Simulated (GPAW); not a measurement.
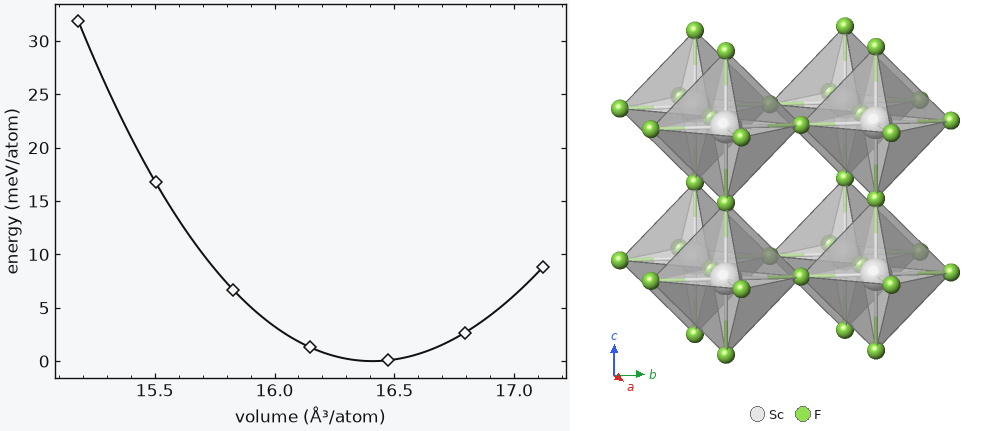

Caption: Energy against volume for ScF₃, space group Pm-3m (No. 221). The conventional cell is drawn beside the plot.

A third-order Birch–Murnaghan fit gives V0 = 16.41 Å³/atom, B0 = 98 GPa and B′ = 3.9. The energy is 31.84 meV/atom at volume 15.18 Å³/atom and 8.79 meV/atom at 17.12 Å³/atom; the lowest computed point is at volume 16.47 Å³/atom (0.10 meV/atom), and no other minimum shows.

How it was computed, with GPAW 26.7.0: PAW DFT in plane waves, on a grid or in atomic orbitals, no spin polarisation; energies at scaled volumes of the given cell, shape and fractions fixed, counted from the fit's minimum, third-order Birch-Murnaghan fit. Level: r2SCAN.

k mesh 7×7×7; occupations Fermi–Dirac; smearing width 0.05 eV; potentials GPAW PAW data sets (gpaw data 1.2.1); wave cutoff 800 eV; program settings basis pw.

Cell as given: a = 4.012 Å, b = 4.012 Å, c = 4.012 Å, α = 90.00°, β = 90.00°, γ = 90.00°; 4 atoms.

Caveats: the fit and the printed pressures don't fully agree, or the minimum lies near the end of the range.

Input file:
```
from ase import Atoms
from ase.eos import EquationOfState
from ase.io import Trajectory
from ase.units import GPa
from ase.parallel import parprint
from gpaw import GPAW, PW

atoms = Atoms(['Sc', 'F', 'F', 'F'],
              cell=[[4.01245, 0.0, 0.0],
                    [0.0, 4.01245, 0.0],
                    [0.0, 0.0, 4.01245]],
              scaled_positions=[[0.0, 0.0, 0.0],
                                [0.0, 0.0, 0.5],
                                [0.0, 0.5, 0.0],
                                [0.5, 0.0, 0.0]],
              pbc=True)

traj = Trajectory('eos.traj', 'w')
volumes, energies = [], []
for x in [0.94, 0.96, 0.98, 1.0, 1.02, 1.04, 1.06]:
    a = atoms.copy()
    a.set_cell(atoms.cell * x**(1 / 3), scale_atoms=True)
    calc = GPAW(mode=PW(800),
                xc='MGGA_X_R2SCAN+MGGA_C_R2SCAN',
                kpts={'size': (7, 7, 7), 'gamma': True},
                occupations={'name': 'fermi-dirac', 'width': 0.05},
                nbands=30,
                convergence={'density': 1e-05, 'energy': 1e-05},
                maxiter=150,
                txt=f'eos-{x:.2f}.txt')
    a.calc = calc
    energies.append(a.get_potential_energy(force_consistent=True))
    volumes.append(a.get_volume())
    p = -a.get_stress()[:3].mean() / GPa
    calc.write(f'eos-{x:.2f}.gpw')
    traj.write(a)
    parprint(f'{x:.2f} {volumes[-1]:10.4f} A^3 {energies[-1]:14.6f} eV {p:9.3f} GPa', flush=True)

v0, e0, B = EquationOfState(volumes, energies, eos='birchmurnaghan').fit()
parprint(f'V0 = {v0:.4f} A^3, E0 = {e0:.6f} eV, B0 = {B / GPa:.2f} GPa')
```

Run as:
```bash
OMP_NUM_THREADS=1 mpirun -n 4 gpaw python run.py
```

The r2SCAN equation of state behind this (4 atoms in its input) took 1.9 min (wall time) on 4 MPI ranks of Intel Xeon 6975P-C (Granite Rapids). The host was shared with other jobs, which can slow a run.
